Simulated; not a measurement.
# Mg2H (doublet): one geometry, many settings at angle Mg2–Mg1–H3 = 73.0°

Aim: run Mg2H (doublet) at one geometry under a spread of methods and options, and see what each costs and gives.

The runs use an electronic-structure code, Gaussian basis; the settings change from run to run.

22 further runs of the same task are left out: 12 for a known fault of the program, 8 that didn't finish, 2 set aside as unsound or not needed. Runs told in other sessions of the task aren't counted.

## (1) The system

The geometry derives from a PBE0/def2-TZVP stationary point (not a proven minimum). One angle is set to the value named; bond lengths are kept.

3 atoms, charge 0, spin multiplicity 2.

Atoms are counted from 1 here; the program's logs count them from 0.

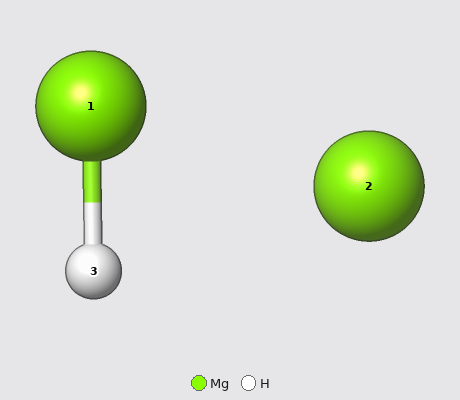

The structure; magnesium green, hydrogen white; atoms are numbered from 1 in the order of the file.

## (2) BCCD/def2-SVP

Input file in.yaml:

```yaml
crystal:
  periodic: [false, false, false]
  atoms:
    - {symbol: Mg, position_ang: [-1.228628, 0.000000, 0.867188]}
    - {symbol: Mg, position_ang: [1.221713, 0.000000, -0.945970]}
    - {symbol: H, position_ang: [0.166750, 0.000000, 1.899713]}
basis:
  gaussian: {orbitals: def2-SVP}
magnetization: {spin_polarized: true, initial_magnetization: 1}
hamiltonian: {xc: {name: r2SCAN}}
correlation: {method: bccd, electrons: outside_noble_gas}
```

On the command line:

```bash
> dft run in.yaml --threads 1 --pin off --events-out ev --progress --plain --max-ram 2393MiB
```

Output, cut to the lines that bear on the results:

```text
Functional definition: r2SCAN
  name "r2SCAN"
  cite "Furness, Kaplan, Ning, Perdew & Sun, J. Phys. Chem. Lett. 11, 8208 (2020) doi:10.1021/acs.jpclett.0c02405"
  cite "Furness, Kaplan, Ning, Perdew & Sun, J. Phys. Chem. Lett. 11, 9248 (2020) doi:10.1021/acs.jpclett.0c03077"
  parent r2scan
[...]
339 factors; integrals over basis functions are off by at most 6.3e-4 eV
[...]
mean field -10897.91777425 eV, -400.4910913295 hartree, gradient 2.7e-6 eV, S^2 0.765330; 6 other end points of the search recorded, 0 dependent functions left out
10 core orbitals not correlated: weight in the atoms' cores, before any rotation towards them, 1.000 or more for the frozen orbitals, at most 0.000 for the correlated occupied ones
reference -10873.56222718 eV, -399.5960414835 hartree; 3, 2 occupied and 28, 29 virtual orbitals, 339 factors
second order -1.45308350 eV of doubles, -0.09758974 eV of singles
cycle   1  -1.90840311 eV  change   -3.6e-1 eV  update   7.2e-2
[...]
cycle  15  -2.10645902 eV  change   -4.1e-7 eV  update   5.4e-6
Total energy: -10875.66868620 eV, -399.6734524248 hartree
```

Run time: 6.5 s. Hardware: 1 thread of Arm Neoverse V1, shared host.

From the report: ⟨S²⟩ of the determinant 0.765 (pure doublet: 0.75); correlation -2.1065 eV; largest double amplitude 0.07.

## (3) BCCD on UHF/def2-mTZVP

Changes to in.yaml since step 2:

```diff
@@ -7,5 +7,5 @@
 basis:
-  gaussian: {orbitals: def2-SVP}
+  gaussian: {orbitals: def2-mTZVP, fitting: {mean_field: def2-universal-jkfit}}
 magnetization: {spin_polarized: true, initial_magnetization: 1}
-hamiltonian: {xc: {name: r2SCAN}}
 correlation: {method: bccd, electrons: outside_noble_gas}
+scf: {omitted_lower_state_checks: [cluster_reference]}
```

Launched as before.

Output, cut to the lines that bear on the results:

```text
Functional definition: HF
  name "HF"
  cite "Fock, Z. Phys. 61, 126 (1930) doi:10.1007/BF01340294"
  parent pbe
[...]
242 factors; integrals over basis functions are off by at most 1.0e0 eV
[...]
mean field -10877.25469126 eV, -399.7317370359 hartree, gradient 9.2e-6 eV, S^2 0.760227; 2 other end points of the search recorded, 0 dependent functions left out
10 core orbitals not correlated: weight in the atoms' cores, before any rotation towards them, 1.000 or more for the frozen orbitals, at most 0.000 for the correlated occupied ones
reference -10877.25469126 eV, -399.7317370359 hartree; 3, 2 occupied and 18, 19 virtual orbitals, 242 factors
second order -0.88364737 eV of doubles, -0.00000000 eV of singles
cycle   1  -1.17732189 eV  change   -2.9e-1 eV  update   6.5e-2
[...]
cycle  12  -1.36634448 eV  change    4.1e-6 eV  update   5.5e-6
Total energy: -10878.62103574 eV, -399.7819492693 hartree
Checks for a lower state left out: cluster_reference
```

It took 0.36 s on 1 thread of Arm Neoverse V1, shared host.

From the report: ⟨S²⟩ of the determinant 0.760 (pure doublet: 0.75); correlation -1.3663 eV; largest double amplitude 0.07.

## (4) BCCD on UHF/6-31G

Input file in.yaml:

```yaml
crystal:
  periodic: [false, false, false]
  atoms:
    - {symbol: Mg, position_ang: [-1.228628, 0.000000, 0.867188]}
    - {symbol: Mg, position_ang: [1.221713, 0.000000, -0.945970]}
    - {symbol: H, position_ang: [0.166750, 0.000000, 1.899713]}
basis:
  gaussian: {orbitals: 6-31G, fitting: {mean_field: def2-universal-jkfit}}
magnetization: {spin_polarized: true, initial_magnetization: 1}
correlation: {method: bccd, electrons: outside_noble_gas}
accuracy: high
scf: {lower_state_search: light}
output: {forces: true}
```

Same command.

Output, cut to the lines that bear on the results:

```text
Functional definition: HF
  name "HF"
  cite "Fock, Z. Phys. 61, 126 (1930) doi:10.1007/BF01340294"
  parent pbe
[...]
242 factors; integrals over basis functions are off by at most 1.4e-1 eV
[...]
mean field -10876.87734063 eV, -399.7178696559 hartree, gradient 4.6e-8 eV, S^2 0.850618; 7 other end points of the search recorded, 0 dependent functions left out
10 core orbitals not correlated: weight in the atoms' cores, before any rotation towards them, 1.000 or more for the frozen orbitals, at most 0.000 for the correlated occupied ones
reference -10876.87734063 eV, -399.7178696559 hartree; 3, 2 occupied and 15, 16 virtual orbitals, 242 factors
second order -0.88849761 eV of doubles, -0.00000000 eV of singles
cycle   1  -1.22410352 eV  change   -3.4e-1 eV  update   8.3e-2
[...]
cycle  32  -1.53843900 eV  change   1.7e-10 eV  update  3.9e-10
[...]
Total energy: -10878.41577963 eV, -399.7744062464 hartree
Atom 0 at    -1.228628     0.000000     0.867188 Å, force    -0.671610     0.000000     0.007371 eV/Å
Atom 1 at     1.221713     0.000000    -0.945970 Å, force     0.395877    -0.000000    -0.400775 eV/Å
Atom 2 at     0.166750     0.000000     1.899713 Å, force     0.275733    -0.000000     0.393404 eV/Å
Dipole moment:    -0.018209    -0.000000    -0.132798 e Å
```

Wall time 1.2 s (1 thread of Arm Neoverse V1, shared host).

From the report: ⟨S²⟩ of the determinant 0.851 (pure doublet: 0.75); correlation -1.5384 eV; largest double amplitude 0.07.

## (5) MRCISD+Q(1,6)/cc-pVDZ

Input file in.yaml:

```yaml
crystal:
  periodic: [false, false, false]
  atoms:
    - {symbol: Mg, position_ang: [-1.228628, 0.000000, 0.867188]}
    - {symbol: Mg, position_ang: [1.221713, 0.000000, -0.945970]}
    - {symbol: H, position_ang: [0.166750, 0.000000, 1.899713]}
basis:
  gaussian: {orbitals: cc-pVDZ}
magnetization: {spin_polarized: false, initial_magnetization: 1}
correlation: {method: fic_mrcisd_q, electrons: outside_noble_gas, active_space: {window: {electrons: 1, orbitals: 6}}}
accuracy: high
```

Same command.

Output, cut to the lines that bear on the results:

```text
Functional definition: HF
  name "HF"
  cite "Fock, Z. Phys. 61, 126 (1930) doi:10.1007/BF01340294"
  parent pbe
[...]
862 factors; integrals over basis functions are off by at most 3.0e-9 eV
[...]
mean field -10877.71125863 eV, -399.7485155773 hartree, gradient 2.9e-8 eV, S^2 0.750000; 0 other end points of the search recorded, 0 dependent functions left out
reference -10877.71125863 eV, -399.7485155773 hartree; 13, 12 occupied and 28, 29 virtual orbitals, 862 factors
state -10877.71125863 eV, -399.7485155773 hartree
contracted CI cycle   1: correlation 0.00000000 eV, 0.0000000000 hartree, residual 7.96e0 eV
contracted CI cycle   2: correlation -1.82633013 eV, -0.0671163943 hartree, residual 1.53e0 eV
contracted CI cycle   3: correlation -1.93193143 eV, -0.0709971704 hartree, residual 5.69e-1 eV
contracted CI cycle   4: correlation -1.94504816 eV, -0.0714792015 hartree, residual 2.06e-1 eV
[...]
contracted CI cycle   9: correlation -1.94660073 eV, -0.0715362573 hartree, residual 1.49e-3 eV
contracted CI cycle  10: correlation -1.94660082 eV, -0.0715362608 hartree, residual 5.59e-4 eV
contracted CI cycle  11: correlation -1.94660084 eV, -0.0715362615 hartree, residual 2.52e-4 eV
contracted CI cycle  12: correlation -1.94660084 eV, -0.0715362616 hartree, residual 9.78e-5 eV
contracted CI cycle  13: correlation -1.94660084 eV, -0.0715362616 hartree, residual 3.60e-5 eV
contracted CI cycle  14: correlation -1.94660084 eV, -0.0715362616 hartree, residual 1.32e-5 eV
contracted CI cycle  15: correlation -1.94660084 eV, -0.0715362616 hartree, residual 4.81e-6 eV
contracted CI cycle  16: correlation -1.94660084 eV, -0.0715362616 hartree, residual 1.54e-6 eV
contracted CI cycle  17: correlation -1.94660084 eV, -0.0715362616 hartree, residual 4.69e-7 eV
state -10877.71125863 eV, -399.7485155773 hartree; corrected -10879.85705540 eV, -399.8273721539 hartree
WARN: 5 active orbitals are nearly empty or full. The corrections depend on them more than the energy does, and are more stable in an active space without them
Total energy: -10879.85705540 eV, -399.8273721539 hartree
```

Wall time 2.1 s (1 thread of Arm Neoverse V1, shared host).

From the report: 4 determinants; active occupations 1.00, 0.00, 0.00, 0.00, 0.00, 0.00. The report marks this result as in doubt.

## (6) MRCISD+Q(relaxed)(5,7)/def2-SVP

Input file in.yaml:

```yaml
crystal:
  periodic: [false, false, false]
  atoms:
    - {symbol: Mg, position_ang: [-1.228628, 0.000000, 0.867188]}
    - {symbol: Mg, position_ang: [1.221713, 0.000000, -0.945970]}
    - {symbol: H, position_ang: [0.166750, 0.000000, 1.899713]}
basis:
  gaussian: {orbitals: def2-SVP}
magnetization: {spin_polarized: false, initial_magnetization: 1}
hamiltonian: {pseudopotentials: {relativity: scalar}}
correlation: {method: fic_mrcisd_q_relaxed, electrons: outside_noble_gas, active_space: {window: {electrons: 5, orbitals: 7}}}
```

The command is unchanged.

Output, cut to the lines that bear on the results:

```text
Functional definition: HF
  name "HF"
  cite "Fock, Z. Phys. 61, 126 (1930) doi:10.1007/BF01340294"
  parent pbe
[...]
339 factors; integrals over basis functions are off by at most 6.3e-4 eV
[...]
mean field -10889.02114890 eV, -400.1641463786 hartree, gradient 1.2e-6 eV, S^2 0.750000; 0 other end points of the search recorded, 0 dependent functions left out
reference -10889.02114890 eV, -400.1641463786 hartree; 13, 12 occupied and 28, 29 virtual orbitals, 339 factors
state -10890.28009475 eV, -400.2104117851 hartree
contracted CI cycle   1: correlation -0.00000000 eV, -0.0000000000 hartree, residual 5.50e0 eV
contracted CI cycle   2: correlation -0.70208445 eV, -0.0258011276 hartree, residual 1.29e0 eV
contracted CI cycle   3: correlation -0.75695787 eV, -0.0278176887 hartree, residual 6.33e-1 eV
contracted CI cycle   4: correlation -0.77015121 eV, -0.0283025351 hartree, residual 3.30e-1 eV
contracted CI cycle   5: correlation -0.77393374 eV, -0.0284415403 hartree, residual 1.81e-1 eV
contracted CI cycle   6: correlation -0.77508371 eV, -0.0284838008 hartree, residual 1.13e-1 eV
contracted CI cycle   7: correlation -0.77543668 eV, -0.0284967723 hartree, residual 5.21e-2 eV
contracted CI cycle   8: correlation -0.77552248 eV, -0.0284999256 hartree, residual 2.48e-2 eV
contracted CI cycle   9: correlation -0.77554142 eV, -0.0285006215 hartree, residual 1.36e-2 eV
contracted CI cycle  10: correlation -0.77554660 eV, -0.0285008120 hartree, residual 6.58e-3 eV
contracted CI cycle  11: correlation -0.77554803 eV, -0.0285008644 hartree, residual 3.38e-3 eV
contracted CI cycle  12: correlation -0.77554843 eV, -0.0285008790 hartree, residual 1.86e-3 eV
contracted CI cycle  13: correlation -0.77554855 eV, -0.0285008837 hartree, residual 9.83e-4 eV
state -10890.28009475 eV, -400.2104117851 hartree; corrected -10891.08336131 eV, -400.2399312867 hartree
Total energy: -10891.08336131 eV, -400.2399312867 hartree
Relativity: scalar
```

Run time: 4 s. Hardware: 1 thread of Arm Neoverse V1, shared host.

From the report: 390 determinants; active occupations 1.97, 1.85, 1.00, 0.07, 0.05, 0.04, 0.02.

## (7) BCCD on ROHF/cc-pVDZ

Input file in.yaml:

```yaml
crystal:
  periodic: [false, false, false]
  atoms:
    - {symbol: Mg, position_ang: [-1.228628, 0.000000, 0.867188]}
    - {symbol: Mg, position_ang: [1.221713, 0.000000, -0.945970]}
    - {symbol: H, position_ang: [0.166750, 0.000000, 1.899713]}
basis:
  gaussian: {orbitals: cc-pVDZ}
magnetization: {spin_polarized: false, initial_magnetization: 1}
correlation: {method: bccd, electrons: outside_noble_gas}
scf: {lower_state_search: off}
output: {forces: true}
```

The command is unchanged.

Output, cut to the lines that bear on the results:

```text
Functional definition: HF
  name "HF"
  cite "Fock, Z. Phys. 61, 126 (1930) doi:10.1007/BF01340294"
  parent pbe
[...]
370 factors; integrals over basis functions are off by at most 1.3e-3 eV
[...]
mean field -10877.71121487 eV, -399.7485139690 hartree, gradient 2.0e-6 eV, S^2 0.750000; 0 other end points of the search recorded, 0 dependent functions left out
10 core orbitals not correlated: weight in the atoms' cores, before any rotation towards them, 1.000 or more for the frozen orbitals, at most 0.000 for the correlated occupied ones
reference -10877.71121487 eV, -399.7485139690 hartree; 3, 2 occupied and 28, 29 virtual orbitals, 370 factors
second order -1.44117030 eV of doubles, -0.01053608 eV of singles
cycle   1  -1.82779418 eV  change   -3.8e-1 eV  update   7.5e-2
[...]
cycle  17  -2.03850965 eV  change    1.9e-7 eV  update   7.4e-7
[...]
Total energy: -10879.74972453 eV, -399.8234278171 hartree
Atom 0 at    -1.228628     0.000000     0.867188 Å, force    -0.281231     0.000000     0.068701 eV/Å
Atom 1 at     1.221713     0.000000    -0.945970 Å, force     0.220102    -0.000000    -0.227589 eV/Å
Atom 2 at     0.166750     0.000000     1.899713 Å, force     0.061129     0.000000     0.158888 eV/Å
Dipole moment:     0.017649     0.000000    -0.155093 e Å
Checks for a lower state left out: starts, cluster_reference, orbital_swaps, neighbouring_geometries, increment
```

Wall time 1.4 s (1 thread of Arm Neoverse V1, shared host).

From the report: correlation -2.0385 eV; largest double amplitude 0.07.

## (8) MP2 on UHF/cc-pVDZ

Input file in.yaml:

```yaml
crystal:
  periodic: [false, false, false]
  atoms:
    - {symbol: Mg, position_ang: [-1.228628, 0.000000, 0.867188]}
    - {symbol: Mg, position_ang: [1.221713, 0.000000, -0.945970]}
    - {symbol: H, position_ang: [0.166750, 0.000000, 1.899713]}
basis:
  gaussian: {orbitals: cc-pVDZ, fitting: {mean_field: def2-universal-jkfit}}
magnetization: {spin_polarized: true, initial_magnetization: 1}
correlation: {method: mp2, electrons: all}
accuracy: high
output: {forces: true}
```

Same command.

Output, cut to the lines that bear on the results:

```text
Functional definition: HF
  name "HF"
  cite "Fock, Z. Phys. 61, 126 (1930) doi:10.1007/BF01340294"
  parent pbe
[...]
242 factors; integrals over basis functions are off by at most 5.4e-1 eV
[...]
mean field -10877.76872454 eV, -399.7506274104 hartree, gradient 8.6e-8 eV, S^2 0.902390; 2 other end points of the search recorded, 0 dependent functions left out
reference -10877.76872454 eV, -399.7506274104 hartree; 13, 12 occupied and 28, 29 virtual orbitals, 242 factors
second order -1.52164044 eV of doubles, -0.00000000 eV of singles
[...]
Total energy: -10879.29036498 eV, -399.8065466650 hartree
Atom 0 at    -1.228628     0.000000     0.867188 Å, force    -0.219497    -0.000000     0.173407 eV/Å
Atom 1 at     1.221713     0.000000    -0.945970 Å, force     0.280156     0.000000    -0.311510 eV/Å
Atom 2 at     0.166750     0.000000     1.899713 Å, force    -0.060659     0.000000     0.138104 eV/Å
Dipole moment:    -0.026004     0.000000    -0.087664 e Å
```

It took 0.45 s on 1 thread of Arm Neoverse V1, shared host.

From the report: ⟨S²⟩ of the determinant 0.902 (pure doublet: 0.75).

## (9) CCSDT on UHF/cc-pVDZ

Changes to in.yaml since step 8:

```diff
@@ -7,6 +7,5 @@
 basis:
-  gaussian: {orbitals: cc-pVDZ, fitting: {mean_field: def2-universal-jkfit}}
+  gaussian: {orbitals: cc-pVDZ}
 magnetization: {spin_polarized: true, initial_magnetization: 1}
-correlation: {method: mp2, electrons: all}
-accuracy: high
+correlation: {method: ccsdt, electrons: outside_noble_gas}
 output: {forces: true}
```

The command is unchanged.

Output, cut to the lines that bear on the results:

```text
Functional definition: HF
  name "HF"
  cite "Fock, Z. Phys. 61, 126 (1930) doi:10.1007/BF01340294"
  parent pbe
[...]
749 factors; integrals over basis functions are off by at most 2.1e-7 eV
[...]
mean field -10877.76803940 eV, -399.7506022321 hartree, gradient 1.7e-6 eV, S^2 0.902358; 7 other end points of the search recorded, 0 dependent functions left out
10 core orbitals not correlated: weight in the atoms' cores, before any rotation towards them, 1.000 or more for the frozen orbitals, at most 0.000 for the correlated occupied ones
reference -10877.76803940 eV, -399.7506022321 hartree; 3, 2 occupied and 28, 29 virtual orbitals, 749 factors
second order -1.31490466 eV of doubles, -0.00000000 eV of singles
cycle   1  -1.66421669 eV  change   -3.5e-1 eV  update   8.2e-2
[...]
cycle  23  -2.04736529 eV  change   -2.5e-7 eV  update   1.9e-7
[...]
Total energy: -10879.81540469 eV, -399.8258415186 hartree
Atom 0 at    -1.228628     0.000000     0.867188 Å, force    -0.278036    -0.000000     0.026620 eV/Å
Atom 1 at     1.221713     0.000000    -0.945970 Å, force     0.187378     0.000000    -0.198107 eV/Å
Atom 2 at     0.166750     0.000000     1.899713 Å, force     0.090658    -0.000000     0.171487 eV/Å
Dipole moment:     0.013109    -0.000000    -0.149422 e Å
```

Run time: 15 s. Hardware: 1 thread of Arm Neoverse V1, shared host.

From the report: ⟨S²⟩ of the determinant 0.902 (pure doublet: 0.75); correlation -2.0474 eV; T1 0.077; largest double amplitude 0.09.

## (10) CCSD on UHF/def2-SVP

Changes to in.yaml since step 9:

```diff
@@ -7,5 +7,5 @@
 basis:
-  gaussian: {orbitals: cc-pVDZ}
+  gaussian: {orbitals: def2-SVP}
 magnetization: {spin_polarized: true, initial_magnetization: 1}
-correlation: {method: ccsdt, electrons: outside_noble_gas}
+correlation: {method: ccsd, electrons: valence}
 output: {forces: true}
```

Same command.

Output, cut to the lines that bear on the results:

```text
Functional definition: HF
  name "HF"
  cite "Fock, Z. Phys. 61, 126 (1930) doi:10.1007/BF01340294"
  parent pbe
[...]
339 factors; integrals over basis functions are off by at most 6.3e-4 eV
[...]
mean field -10873.79957227 eV, -399.6047637549 hartree, gradient 4.4e-6 eV, S^2 0.917526; 7 other end points of the search recorded, 0 dependent functions left out
2 core orbitals not correlated: weight in the atoms' cores, before any rotation towards them, 1.000 or more for the frozen orbitals, at most 0.000 for the correlated occupied ones
reference -10873.79957227 eV, -399.6047637549 hartree; 11, 10 occupied and 28, 29 virtual orbitals, 339 factors
second order -1.60352326 eV of doubles, -0.00000000 eV of singles
cycle   1  -1.94193614 eV  change   -3.4e-1 eV  update   8.1e-2
[...]
cycle  20  -2.27270910 eV  change   -2.0e-8 eV  update   1.8e-7
[...]
Total energy: -10876.07228137 eV, -399.6882842739 hartree
Atom 0 at    -1.228628     0.000000     0.867188 Å, force    -0.266455     0.000000     0.089299 eV/Å
Atom 1 at     1.221713     0.000000    -0.945970 Å, force     0.231575     0.000000    -0.245757 eV/Å
Atom 2 at     0.166750     0.000000     1.899713 Å, force     0.034879    -0.000000     0.156458 eV/Å
Dipole moment:     0.012450     0.000000    -0.159708 e Å
```

Wall time 6 s (1 thread of Arm Neoverse V1, shared host).

From the report: ⟨S²⟩ of the determinant 0.918 (pure doublet: 0.75); correlation -2.2727 eV; T1 0.037; largest double amplitude 0.09.

## (11) All runs side by side

Where basis and cores are those of an earlier FCI/cc-pVDZ run (-10879.8174 eV), and the records show the same count of frozen orbitals and kind of state, the miss against it is given; a blank cell means that this couldn't be shown. † marks a result that the program doubts.

```
                                           level         correlated  functions  energy (eV)  from FCI (meV)    time
              BCCD/def2-SVP (on r2SCAN orbitals)  outside noble gas         41  -10875.6687                   6.5 s
                          BCCD on UHF/def2-mTZVP  outside noble gas         31  -10878.6210                  0.36 s
                               BCCD on UHF/6-31G  outside noble gas         28  -10878.4158                   1.2 s
                         MRCISD+Q(1,6)/cc-pVDZ †  outside noble gas         41  -10879.8571           -39.6   2.1 s
MRCISD+Q(relaxed)(5,7)/def2-SVP (relativity set)  outside noble gas         41  -10891.0834                     4 s
                            BCCD on ROHF/cc-pVDZ  outside noble gas         41  -10879.7497            67.7   1.4 s
                              MP2 on UHF/cc-pVDZ                all         41  -10879.2904                  0.45 s
                            CCSDT on UHF/cc-pVDZ  outside noble gas         41  -10879.8154             2.0    15 s
                            CCSD on UHF/def2-SVP            valence         41  -10876.0723                     6 s
```

## (12) Outcome

| quantity | value |
| --- | --- |
| runs | 9 |
| quickest | BCCD on UHF/def2-mTZVP, 0.36 s |
| slowest | CCSDT on UHF/cc-pVDZ, 15 s |

**Reading.** Total energies in different bases, with other cores or another treatment of relativity can't be set against each other. CCSDT on UHF/cc-pVDZ took 42 times as long as BCCD on UHF/def2-mTZVP; the jobs differ in more than the method. Among the correlated runs with a miss given, it spans -40 to +68 meV.
